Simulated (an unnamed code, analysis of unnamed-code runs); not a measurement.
# V_B in MgB2C2 (Pnnm), charge −1

One charge state (−1) of a vacancy in MgB2C2 (Pnnm), run in a cell of 60 host atoms with 1 B taken out.

Program: the unnamed code. Level of theory: plane-wave PAW DFT, PBEsol; relaxation and single points of a defect supercell at fixed charge in a uniform background. Results are calculated unless marked as measured.

## 1. The structure

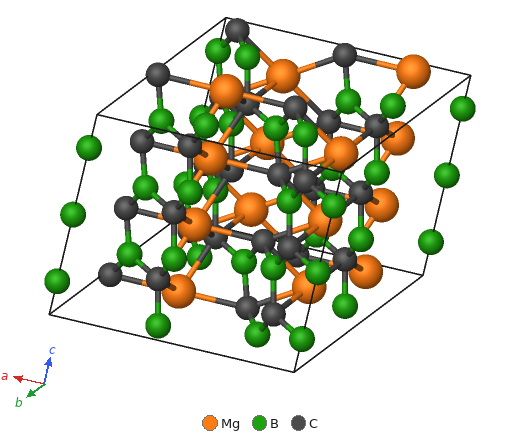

The starting structure, seen from a free direction (magnesium orange, boron green, carbon dark grey). Bonds to atoms that aren't drawn are left out. Some periodic images of atoms are drawn too.

The cell holds 59 atoms: 12 Mg, 23 B and 24 C. Cell: a = 8.528 Å, b = 8.528 Å, c = 8.298 Å, α = 90.0°, β = 90.0°, γ = 65.6°. It derives from MgB2C2 (space group Pnnm). Nearest the centre at fractional (0.307, 0.423, 0.500): C34 at 1.57 Å, C56 at 1.59 Å, C36 at 1.59 Å, Mg21 at 2.42 Å, Mg43 at 2.44 Å, Mg24 at 2.44 Å, B51 at 2.71 Å, B31 at 2.71 Å. The cell carries charge −1.

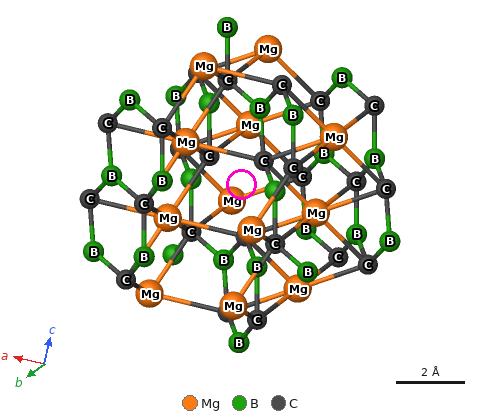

The atoms within 5 Å of the centre. A ring marks the centre wherever it is empty.

The host's dielectric constants go in as inputs: (10.49, 6.47, 9.36) for the electrons alone, (15.97, 10.30, 13.23) with the ions, from a response run on this crystal (DFPT, PBEsol) at that run's own cell.

The cell's shortest repeat is 8.3 Å.

Spin is on, and the cell's moment is fixed at 2 μB.

## 2. Geometry, PBEsol

Random displacements of about 0.05 Å break the site symmetry at the start, so that the relaxation can reach a distorted minimum if there is one. Forces are taken at the zone centre alone. The cell holds 1 electron more than the neutral one, with a uniform background that keeps it neutral on the whole. The moment is locked at 2 μB to get this spin state; other moments, where tried, are runs of their own.

Input file qm1_M2.relax_smeared/input.yaml:

```yaml
crystal:
  lattice:
    - [4.61713647, 7.17054466, 0.0]
    - [-4.61713647, 7.17054466, 0.0]
    - [0.0, 0.0, 8.29776874]
  atoms:
    - { symbol: Mg, position: [0.0, 0.5, 0.16666667] }
    - { symbol: Mg, position: [0.5, 0.0, 0.16666667] }
    - { symbol: Mg, position: [0.0, 0.0, 0.0] }
    - { symbol: Mg, position: [0.5, 0.5, 0.0] }
    - { symbol: B, position: [0.30686821, 0.42273103, 0.16666667] }
    - { symbol: B, position: [0.80686821, 0.92273103, 0.16666667] }
    - { symbol: B, position: [0.19313179, 0.07726897, 0.16666667] }
    - { symbol: B, position: [0.69313179, 0.57726897, 0.16666667] }
    - { symbol: B, position: [0.42273103, 0.80686821, 0.0] }
    - { symbol: B, position: [0.92273103, 0.30686821, 0.0] }
    - { symbol: B, position: [0.07726897, 0.69313179, 0.0] }
    - { symbol: B, position: [0.57726897, 0.19313179, 0.0] }
    - { symbol: C, position: [0.002565, 0.21825059, 0.16666667] }
    - { symbol: C, position: [0.502565, 0.71825059, 0.16666667] }
    - { symbol: C, position: [0.497435, 0.28174941, 0.16666667] }
    - { symbol: C, position: [0.997435, 0.78174941, 0.16666667] }
    - { symbol: C, position: [0.21825059, 0.502565, 0.0] }
    - { symbol: C, position: [0.71825059, 0.002565, 0.0] }
    - { symbol: C, position: [0.28174941, 0.997435, 0.0] }
    - { symbol: C, position: [0.78174941, 0.497435, 0.0] }
    - { symbol: Mg, position: [0.0, 0.5, 0.5] }
    - { symbol: Mg, position: [0.5, 0.0, 0.5] }
    - { symbol: Mg, position: [0.0, 0.0, 0.33333333] }
    - { symbol: Mg, position: [0.5, 0.5, 0.33333333] }
    - { symbol: B, position: [0.80686821, 0.92273103, 0.5] }
    - { symbol: B, position: [0.19313179, 0.07726897, 0.5] }
    - { symbol: B, position: [0.69313179, 0.57726897, 0.5] }
    - { symbol: B, position: [0.42273103, 0.80686821, 0.33333333] }
    - { symbol: B, position: [0.92273103, 0.30686821, 0.33333333] }
    - { symbol: B, position: [0.07726897, 0.69313179, 0.33333333] }
    - { symbol: B, position: [0.57726897, 0.19313179, 0.33333333] }
    - { symbol: C, position: [0.002565, 0.21825059, 0.5] }
    - { symbol: C, position: [0.502565, 0.71825059, 0.5] }
    - { symbol: C, position: [0.497435, 0.28174941, 0.5] }
    - { symbol: C, position: [0.997435, 0.78174941, 0.5] }
    - { symbol: C, position: [0.21825059, 0.502565, 0.33333333] }
    - { symbol: C, position: [0.71825059, 0.002565, 0.33333333] }
    - { symbol: C, position: [0.28174941, 0.997435, 0.33333333] }
    - { symbol: C, position: [0.78174941, 0.497435, 0.33333333] }
    - { symbol: Mg, position: [0.0, 0.5, 0.83333333] }
    - { symbol: Mg, position: [0.5, 0.0, 0.83333333] }
    - { symbol: Mg, position: [0.0, 0.0, 0.66666667] }
    - { symbol: Mg, position: [0.5, 0.5, 0.66666667] }
    - { symbol: B, position: [0.30686821, 0.42273103, 0.83333333] }
    - { symbol: B, position: [0.80686821, 0.92273103, 0.83333333] }
    - { symbol: B, position: [0.19313179, 0.07726897, 0.83333333] }
    - { symbol: B, position: [0.69313179, 0.57726897, 0.83333333] }
    - { symbol: B, position: [0.42273103, 0.80686821, 0.66666667] }
    - { symbol: B, position: [0.92273103, 0.30686821, 0.66666667] }
    - { symbol: B, position: [0.07726897, 0.69313179, 0.66666667] }
    - { symbol: B, position: [0.57726897, 0.19313179, 0.66666667] }
    - { symbol: C, position: [0.002565, 0.21825059, 0.83333333] }
    - { symbol: C, position: [0.502565, 0.71825059, 0.83333333] }
    - { symbol: C, position: [0.497435, 0.28174941, 0.83333333] }
    - { symbol: C, position: [0.997435, 0.78174941, 0.83333333] }
    - { symbol: C, position: [0.21825059, 0.502565, 0.66666667] }
    - { symbol: C, position: [0.71825059, 0.002565, 0.66666667] }
    - { symbol: C, position: [0.28174941, 0.997435, 0.66666667] }
    - { symbol: C, position: [0.78174941, 0.497435, 0.66666667] }
  host:
    repeats: [1, 1, 3]
    atoms:
      - { symbol: Mg, position: [0.0, 0.5, 0.5] }
      - { symbol: Mg, position: [0.5, 0.0, 0.5] }
      # ... 18 more atoms of the perfect host
total_charge: -1
basis:
  ecutwfc: 420
  xc_grid: 2
hamiltonian:
  xc: pbesol
  pseudopotentials: { kind: paw, paw: { folder: soft_1 }, xc_functional: pbe }
kpoints:
  mp_grid: { grid: [1, 1, 1] }
magnetization:
  spin_polarized: true
  initial_magnetization: 2
  spin_locking: { lock_magnetization: hard }
scf:
  occupations: { method: fermi_dirac, width: 0.01 }
  max_iter: 100
output:
  forces: true
  charged_corrections:
    epsilon: [10.49, 6.47, 9.36]
    static_epsilon: [15.97, 10.3, 13.23]
    defect_position: [0.306868, 0.422731, 0.5]
relax:
  f_tol: 0.01
  max_steps: 80
  random_displacement: { amplitude: 0.05, seed: 4822 }
checkpoint:
  write: "../qm1_M2.relax_smeared.run"
  compress: false
  write_wavefunctions: true
  write_every: 100000
```

Run with:

```console
> dft run input.yaml --threads 4 --pin off --max-ram 7536MiB --backend cpu --events-out ev --progress --plain --runs-dir out
```

Numbers of over 12 decimals in the logs are rounded to 6 here.

Output:

```text
[... repeated set-up lines and file paths are left out, and long positions are rounded to six places ...]
Engine: dft, aarch64-unknown-linux-gnu
Pseudopotentials: kind: paw
Pseudopotential: Mg, paw, valence charge 10, recommended cutoff 420 eV (normal), soft_1/Mg.paw
Pseudopotential: B, paw, valence charge 3, recommended cutoff 420 eV (normal), soft_1/B.paw
Pseudopotential: C, paw, valence charge 4, recommended cutoff 420 eV (normal), soft_1/C.paw
Functional definition: PBEsol
  exchange = pbesol_x
  correlation = pbesol_c
Crystal: 59 atoms, lattice volume = 549.435 Å³
Basis set: ecut = 420 eV, 10723 PW (Γ), exchange–correlation on 120×120×120 points (8 copies of the dense FFT grid, shifted against one another)
Bands: 203, of which v1, the nominal top of the filled ones, is band 143 counted from 1 (142 counted from 0)
Symmetry: 1 space group operations
k-points: 1
Non-local potential: Mg, projectors of the file, l = 0: 3, l = 1: 2, l = 2: 1
Non-local potential: B, projectors of the file, l = 0: 2, l = 1: 2, l = 2: 1
Non-local potential: C, projectors of the file, l = 0: 2, l = 1: 2, l = 2: 1
PAW form: soft (Blöchl's): semilocal exchange-correlation on the pseudo side does not see the compensation charge
PAW frozen core: Mg, regenerated for the run's functional, and the local potential with it (the file was generated under x = pbe(κ = 0.804, μ = 0.219515), c = pbe(β = 0.066725))
PAW frozen core: B, regenerated for the run's functional, and the local potential with it (the file was generated under x = pbe(κ = 0.804, μ = 0.219515), c = pbe(β = 0.066725))
PAW frozen core: C, regenerated for the run's functional, and the local potential with it (the file was generated under x = pbe(κ = 0.804, μ = 0.219515), c = pbe(β = 0.066725))
PAW one-centre angular grid: Mg, 110 points (default); XC on 64 Gauss nodes
PAW one-centre angular grid: B, 110 points (default); XC on 64 Gauss nodes
PAW one-centre angular grid: C, 110 points (default); XC on 64 Gauss nodes
Initial density: superposition of atomic densities (chi_scale 0.1, normalization cell, long waves kept (reshape's long-wave potential 0.03 eV rms))
Starting moments: Σ|m| = 2 μB on 59 of 59 sites
Initial wavefunctions: pseudopotential atomic-orbital guess
Functional: x = pbesol(κ = 0.804, μ = 0.123457), c = pbesol(β = 0.046)
SCF iter   1: F=—  HF=-32394.586863 eV  |F-HF|=—  |Δ(HF+E_count)|=         —  Δρ=5.30e-2 (↑5.24e-2 ↓5.30e-2)  dr2=7.32e1  dr2_m=4.37e-1  M=2.000 μB ∫|m|=2.010 μB  β_m=0.30  ethr=3.10e-3  ⟨swp⟩=6.0  Hψ=1712  notcnv=0  defer=38
preconditioner: auto → Resta (q_TF=auto, 2.447 Å⁻¹)  ε∞=3.9  [insulator: Δε(μ)=0.612 eV  Ē_g=12.900 eV  σ=0.010 eV  W_gap=1.00  n_scr=148 (ndim 8)  ℏωp=21.8 eV  f_vac=0.000  D(μ)=0.00/eV (n_scr^D=0)  ε∞_Penn≈3.9]
spin=Collinear: Resta preconditioning applied to the charge; magnetization (m = ρ↑ − ρ↓) channel mixes plain (no charge-response kernel on spin).
SCF iter   2: F=—  HF=-32380.328239 eV  |F-HF|=—  |Δ(HF+E_count)|=    1.43e1  Δρ=3.45e-2 (↑3.37e-2 ↓3.45e-2)  dr2=3.04e1  dr2_m=1.89e-1  M=2.000 μB ∫|m|=2.016 μB  β_m=0.55  ethr=3.10e-3  ⟨swp⟩=2.0  Hψ=651  notcnv=0  defer=111
SCF iter   3: F=—  HF=-32370.012699 eV  |F-HF|=—  |Δ(HF+E_count)|=    1.03e1  Δρ=6.83e-3 (↑6.83e-3 ↓6.51e-3)  dr2=1.20e0  dr2_m=1.00e-2  M=2.000 μB ∫|m|=2.087 μB  β_m=0.64  ethr=3.10e-3  ⟨swp⟩=3.0  Hψ=501  notcnv=0  defer=111
SCF iter   4: F=—  HF=-32369.733588 eV  |F-HF|=—  |Δ(HF+E_count)|=   2.79e-1  Δρ=4.31e-3 (↑4.31e-3 ↓2.06e-3)  dr2=3.73e-1  dr2_m=1.33e-2  M=2.000 μB ∫|m|=2.126 μB  β_m=0.60  ethr=4.19e-4  ⟨swp⟩=5.0  Hψ=690  notcnv=0  defer=102
SCF iter   5: F=—  HF=-32369.715155 eV  |F-HF|=—  |Δ(HF+E_count)|=   1.84e-2  Δρ=1.83e-3 (↑1.83e-3 ↓1.28e-3)  dr2=9.64e-2  dr2_m=1.54e-3  M=2.000 μB ∫|m|=2.134 μB  β_m=0.65  ethr=1.31e-4  ⟨swp⟩=3.0  Hψ=481  notcnv=0  defer=102
SCF iter   6: F=—  HF=-32369.711793 eV  |F-HF|=—  |Δ(HF+E_count)|=   3.36e-3  Δρ=5.89e-4 (↑5.89e-4 ↓4.40e-4)  dr2=1.13e-2  dr2_m=1.32e-4  M=2.000 μB ∫|m|=2.142 μB  β_m=0.72  ethr=3.37e-5  ⟨swp⟩=2.5  Hψ=416  notcnv=0  defer=102
SCF iter   7: F=—  HF=-32369.712362 eV  |F-HF|=—  |Δ(HF+E_count)|=   5.69e-4  Δρ=1.48e-4 (↑1.42e-4 ↓1.48e-4)  dr2=6.85e-4  dr2_m=1.11e-5  M=2.000 μB ∫|m|=2.146 μB  β_m=0.75  ethr=3.94e-6  ⟨swp⟩=2.0  Hψ=443  notcnv=0  defer=102
SCF iter   8: F=—  HF=-32369.712723 eV  |F-HF|=—  |Δ(HF+E_count)|=   3.61e-4  Δρ=1.11e-4 (↑1.11e-4 ↓5.62e-5)  dr2=1.93e-4  dr2_m=1.14e-5  M=2.000 μB ∫|m|=2.148 μB  β_m=0.76  ethr=2.39e-7  ⟨swp⟩=2.0  Hψ=525  notcnv=0  defer=102
SCF iter   9: F=—  HF=-32369.712734 eV  |F-HF|=—  |Δ(HF+E_count)|=   1.14e-5  Δρ=3.87e-5 (↑3.87e-5 ↓2.54e-5)  dr2=2.60e-5  dr2_m=2.27e-6  M=2.000 μB ∫|m|=2.148 μB  β_m=0.74  ethr=6.74e-8  ⟨swp⟩=2.0  Hψ=460  notcnv=0  defer=102
SCF iter  10: F=—  HF=-32369.712735 eV  |F-HF|=—  |Δ(HF+E_count)|=   1.18e-6  Δρ=1.10e-5 (↑1.10e-5 ↓7.62e-6)  dr2=8.63e-7  dr2_m=2.99e-7  M=2.000 μB ∫|m|=2.148 μB  β_m=0.80  ethr=8.74e-10  ⟨swp⟩=2.0  Hψ=1162  notcnv=0
SCF iter  11: F=—  HF=-32369.712736 eV  |F-HF|=—  |Δ(HF+E_count)|=   5.81e-7  Δρ=5.79e-6 (↑5.79e-6 ↓3.01e-6)  dr2=2.42e-7  dr2_m=7.75e-8  M=2.000 μB ∫|m|=2.147 μB  β_m=0.90  ethr=3.02e-10  ⟨swp⟩=3.0  Hψ=833  notcnv=0
[...]
relax step   9: F+E_penalty+E_count = -32372.73617982 eV  Δ(F+E_penalty+E_count) = -1.025e-1 eV  max|allowed force component| = 3.668e-1 eV/Å  Δτ_max = 0.1951 Å  (5 SCF iters, dr2 threshold 9.89e-5 eV, accepted)
relax step  10: F+E_penalty+E_count = -32372.83259567 eV  Δ(F+E_penalty+E_count) = -9.642e-2 eV  max|allowed force component| = 3.898e-1 eV/Å  Δτ_max = 0.1950 Å  (5 SCF iters, dr2 threshold 1.00e-4 eV, accepted)
relax step  11: F+E_penalty+E_count = -32372.86258902 eV  Δ(F+E_penalty+E_count) = -2.999e-2 eV  max|allowed force component| = 4.396e-1 eV/Å  Δτ_max = 0.1945 Å  (5 SCF iters, dr2 threshold 1.00e-4 eV, accepted)
relax step  12: F+E_penalty+E_count = -32372.89119393 eV  Δ(F+E_penalty+E_count) = -2.860e-2 eV  max|allowed force component| = 5.326e-2 eV/Å  Δτ_max = 0.0567 Å  (5 SCF iters, dr2 threshold 1.00e-4 eV, accepted)
relax step  13: F+E_penalty+E_count = -32372.89119616 eV  Δ(F+E_penalty+E_count) = -2.233e-6 eV  max|allowed force component| = 5.334e-2 eV/Å  Δτ_max = 0.0000 Å  (4 SCF iters, accepted)
relax step  14: F+E_penalty+E_count = -32372.89255181 eV  Δ(F+E_penalty+E_count) = -1.356e-3 eV  max|allowed force component| = 2.205e-2 eV/Å  Δτ_max = 0.0156 Å  (6 SCF iters, dr2 threshold 1.78e-7 eV, accepted)
[...]
relax step  15: F+E_penalty+E_count = -32372.89279750 eV  Δ(F+E_penalty+E_count) = -2.457e-4 eV  max|allowed force component| = 5.390e-3 eV/Å  Δτ_max = 0.0034 Å  (5 SCF iters, accepted)
NSCF: frozen V_eff on 1 k-points
the band table was solved once a step of the walk had ended and its energy, with any forces and stress, was formed, with the checks that follow a solve (1805 applications of the Hamiltonian). They found nothing against the state; [...]
SCF converged after 5 iterations
Magnetization: 2.0000 μB (144.0000 up, 142.0000 down)
Absolute magnetization: 2.1873 μB (∫|ρ↑−ρ↓|, with the PAW one-centre terms)
Spin contamination: 0.0080 ħ² per cell (⟨S²⟩ above its minimum at these occupations)
Per-site moments (μB) at R_I (Å): [(0.0022175, 0.919075), (0.000502563, 0.948514), (0.00167705, 0.947563), [... 56 left out ...]
Free energy (F): -32372.892797 eV
Harris-Foulkes:  -32372.892798 eV  (|F-HF|=1.30e-8)
Internal energy: -32372.892797 eV  (E = F + TS)
E sigma→0 (E₀):  -32372.892797 eV
Fermi energy:    8.557200 (↑ 8.978827, ↓ 8.078479) eV
--- Per-component energies (eV) ---
  E_band       = -3701.112095
  E_kinetic    = 4126.848236
  E_local      = -23711.394192  (includes V_loc(G=0)·N_el)
  E_nonlocal   = 3094.105809
  E_hartree    = 8122.151176
  E_xc         = -2214.626016
  E_vxc        = -2718.421381  (∫ρ·V_xc dr)
  E_paw        = -7501.189060  (= ΣΔE_a)
  E_vpaw       = -736.551640  (= ΣTr[D̂ρ^β])
  E_aug_tail   = -0.001072  (compensation charges beyond the density's cutoff)
  E_ewald      = -14290.338788
  E_core_change = 1.551110  (= ΣΔE_core)
  E_smearing   = -0.000000  (= −TS)
  E_closure    = -0.000000  (closes the sum)
  E_deformation_potential = -16.334658  (in the stress; not in F)
  Σ components = -32372.892797   (vs F -32372.892797, Δ=0.00e0)
--- Forces (eV/Å), atoms counted from 1 ---
  atom   1  Mg    -0.00028723     0.00060658     0.00005355
  atom   2  Mg    -0.00049227    -0.00002476    -0.00013059
  [... 18 atoms left out ...]
  atom  21  Mg    -0.00117359     0.00186146    -0.00136468
  [... 2 atoms left out ...]
  atom  24  Mg    -0.00094481    -0.00126893    -0.00094690
  [... 5 atoms left out ...]
  atom  30  B      0.00417068    -0.00086637    -0.00074423
  atom  31  B      0.00198882     0.00132521     0.00094655
  [... 2 atoms left out ...]
  atom  34  C     -0.00107990    -0.00226330     0.00003834
  [... 1 atom left out ...]
  atom  36  C     -0.00014944     0.00020670    -0.00466014
  [... 6 atoms left out ...]
  atom  43  Mg    -0.00070770    -0.00094649     0.00032775
  [... 6 atoms left out ...]
  atom  50  B      0.00418662    -0.00005059     0.00215063
  atom  51  B      0.00184792     0.00064570    -0.00205797
  [... 4 atoms left out ...]
  atom  56  C     -0.00090265     0.00050064     0.00419462
  [... 3 atoms left out ...]
  max |Σ_I F_I| component: 4.34e-5 eV/Å
--- Charged-cell corrections in eV (Makov–Payne, q = -1.000 e, ε = [15.970, 10.300, 13.230]) ---
  F (periodic)     = -32372.892797  (uncorrected; the corrections below are reported, never added to it)
  E_corr1          = +0.193788  (monopole, q²α_M/2ε̄L, of the cell on which ε is isotropic)
  F Makov-Payne    = -32372.699009  (F + E_corr1; no measured alignment; for a localised charge, not one spread in a band: unchecked)
  no potential alignment in this run, which stands beside a crystal: run the host's input off dft write-host-input, and read the two finished runs by dft place-levels (neither reads a slab, a wire or a sheet, whose cell leaves a vacuum)
--- Band table (eV) ---
  k-point 0 ↑: bands = ["-67.1406", "-67.1100", "-67.1065", "-67.0628", [... 195 left out ...] "16.7390", "16.7521", "16.8336", "16.9678"]
  k-point 0 ↓: bands = ["-67.1412", "-67.1100", "-67.1064", "-67.0622", [... 195 left out ...] "16.7611", "16.7762", "16.8519", "17.0007"]
--- Relaxed structure (15 steps of the walk, 15 accepted, 0 SCFs on fresh bases) ---
  F+E_penalty+E_count = -32372.89279750 eV   max|allowed force component| = 5.390e-3 eV/Å
  atoms:
    - { symbol: Mg, position: [-0.017826, 0.518785, 0.178605] }
    - { symbol: Mg, position: [0.501854, -0.005923, 0.167221] }
    [... 18 atoms left out ...]
    - { symbol: Mg, position: [0.212674, 0.351154, 0.500722] }
    [... 2 atoms left out ...]
    - { symbol: Mg, position: [0.478114, 0.502068, 0.339986] }
    [... 5 atoms left out ...]
    - { symbol: B, position: [0.072088, 0.704606, 0.336475] }
    - { symbol: B, position: [0.567146, 0.196751, 0.333519] }
    [... 2 atoms left out ...]
    - { symbol: C, position: [0.504595, 0.277896, 0.500699] }
    [... 1 atom left out ...]
    - { symbol: C, position: [0.205865, 0.522446, 0.314659] }
    [... 6 atoms left out ...]
    - { symbol: Mg, position: [0.478091, 0.502087, 0.661409] }
    [... 6 atoms left out ...]
    - { symbol: B, position: [0.072085, 0.704603, 0.664906] }
    - { symbol: B, position: [0.567156, 0.196758, 0.667882] }
    [... 4 atoms left out ...]
    - { symbol: C, position: [0.205865, 0.522447, 0.686749] }
    [... 3 atoms left out ...]
```

Elapsed: 75 s, on 4 threads of Arm Neoverse V1, shared host; peak memory 0.97 GiB; 4.4 min of CPU time.

Relaxation path:

| step | energy less that of the first step (eV) | largest force component (eV/Å) |
| --- | --- | --- |
| 1 | 0.0000 | 2.7730 |
| 2 | -1.9650 | 1.5217 |
| 3 | -2.6733 | 0.3198 |
| 4 | -2.7419 | 0.3714 |
| 5 | -2.7715 | 0.1576 |
| 6 | -2.7932 | 0.2817 |
| 7 | -2.8402 | 0.2426 |
| 8 | -2.9209 | 0.3653 |
| 9 | -3.0234 | 0.3668 |
| 10 | -3.1199 | 0.3898 |
| 11 | -3.1499 | 0.4396 |
| 12 | -3.1785 | 0.0533 |
| 13 | -3.1785 | 0.0533 |
| 14 | -3.1798 | 0.0221 |
| 15 | -3.1801 | 0.0054 |

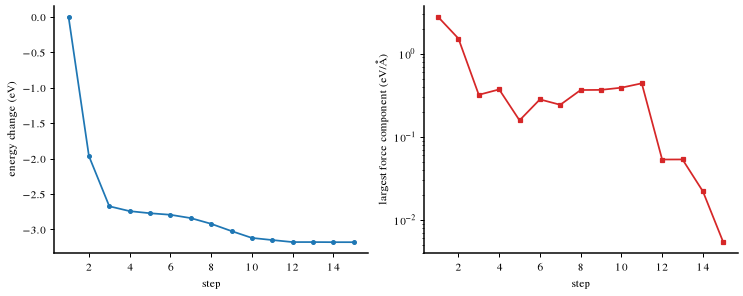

Energy and largest force along the relaxation.

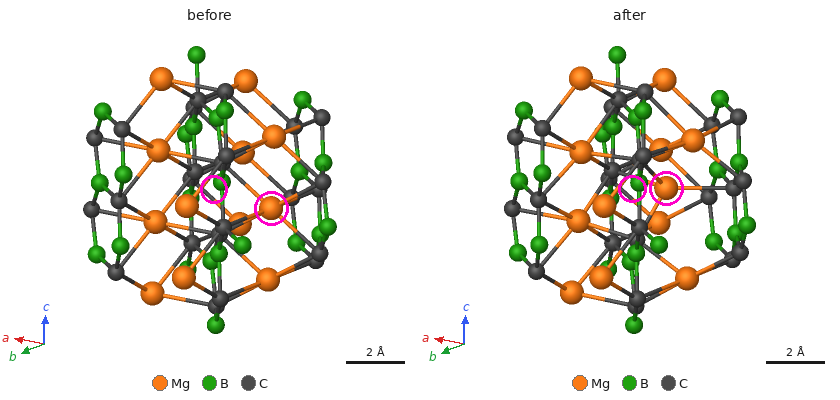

Before and after: the atoms that start within 5 Å of the centre. Mg21, which moves most, is ringed if it is among them. A ring with no atom in it marks the empty centre.

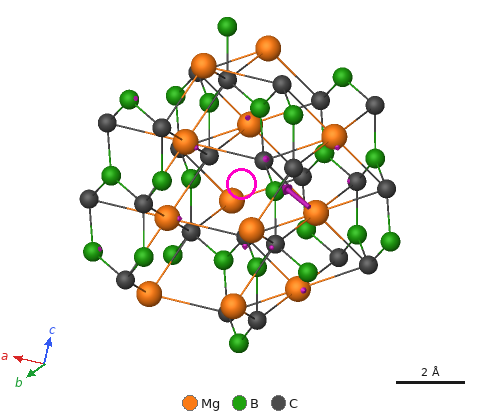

Displacements in the relaxation from the typed sites near the centre, scaled, the mean shift taken out; the longest in the cell stands for 1.73 Å. A ring marks the centre wherever it is empty.

The atoms that moved most (Å, from the sites as typed, ahead of the random displacement, the mean shift of all atoms taken out):

| atom | dx | dy | dz | length |
| --- | --- | --- | --- | --- |
| Mg21 | 1.665 | 0.457 | 0.000 | 1.727 |
| C56 | -0.153 | 0.053 | 0.161 | 0.228 |
| C36 | -0.153 | 0.053 | -0.161 | 0.228 |
| Mg40 | -0.173 | 0.006 | -0.093 | 0.197 |
| Mg1 | -0.173 | 0.006 | 0.093 | 0.197 |
| Mg43 | -0.115 | -0.143 | -0.049 | 0.190 |
| Mg24 | -0.115 | -0.143 | 0.049 | 0.190 |
| Mg22 | 0.151 | -0.039 | 0.000 | 0.156 |

The largest force component ends at 0.0054 eV/Å, within the tolerance of 0.01 eV/Å. The energy fell by 3.18 eV, counted from the randomly displaced start.

The atoms nearest to the centre after the run:

| atom | distance (Å) |
| --- | --- |
| Mg21 | 1.193 |
| C34 | 1.626 |
| C36 | 1.796 |
| C56 | 1.806 |
| Mg24 | 2.274 |
| Mg43 | 2.281 |
| B31 | 2.648 |
| B51 | 2.654 |

(Part 1 of 2 ends here.)

[Logs are printed without paths, hosts, clocks, repeated set-up lines and the standing remarks that a program may print on its own settings, such as how far it seeks lower states.]

[Hosts, paths, dates, database ids (printed as entryN), source tags and the programs' standing remarks are cut or masked in the printed files.]

[A defect's name tells the site on which it was built; relaxed atoms can leave that site.]

[For some hosts the program warned that the k-mesh of the response run may be too coarse for force constants and the static dielectric constant; such warnings are not shown here.]
